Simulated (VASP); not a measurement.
```
As
1.0
     3.65189    0.00000    0.00000
     0.00000   11.38680    0.00000
     0.00000    0.00000    4.73987
As
8
Direct
  0.00000 0.89544 0.07354
  0.50000 0.39544 0.07354
  0.00000 0.10456 0.92646
  0.50000 0.60456 0.92646
  0.00000 0.60456 0.57354
  0.50000 0.10456 0.57354
  0.00000 0.39544 0.42646
  0.50000 0.89544 0.42646
```

Space group Cmce; a structure from a database of computed crystals, not necessarily the ambient phase; not relaxed (largest force 0.4 eV/Å); computed pressure about 2 GPa in this cell.

All numbers below come from VASP 6.6.1, Kohn-Sham DFT of a periodic cell, PBE, VASP PAW PBE potentials, recommended.

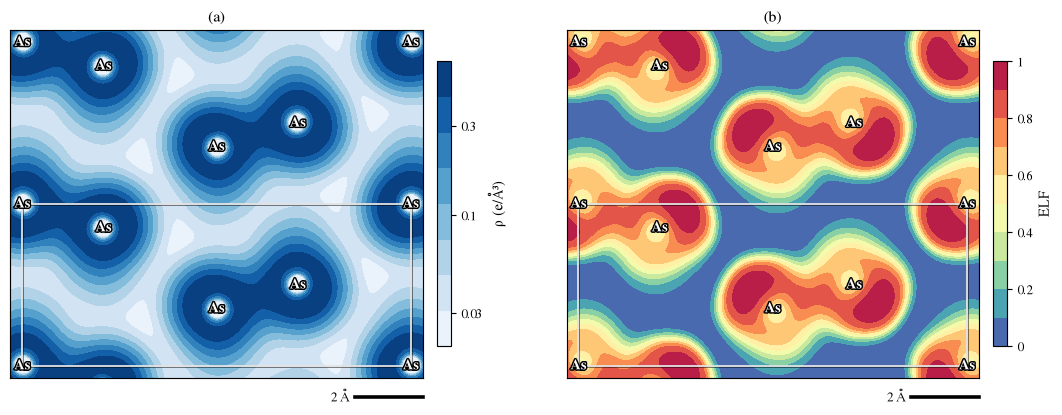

As. (a) valence pseudo-density; (b) electron localisation function on the (100) plane of the conventional cell.

Core electrons are frozen (PAW), and the valence fields are smoothed inside the atomic spheres.

Question: Read the bonding off the picture.

Answer:
- Atoms in the plane: As.
- As–As (2.48 Å): ρ is about 0.52 e/Å³ halfway; the ELF peaks at about 0.85 between the atoms (localised, covalent bonding).
- Between the atoms the lowest density in this plane is 0.03 e/Å³.
- The ELF also peaks beside As, away from the bonds: lone-pair regions.

The PBE single point behind this (4 atoms in its input) took 55 s on one MPI rank of Intel Xeon 6975P-C (Granite Rapids). The command was `mpirun -np 1 vasp_std > vasp.out`. The host was shared with other jobs.
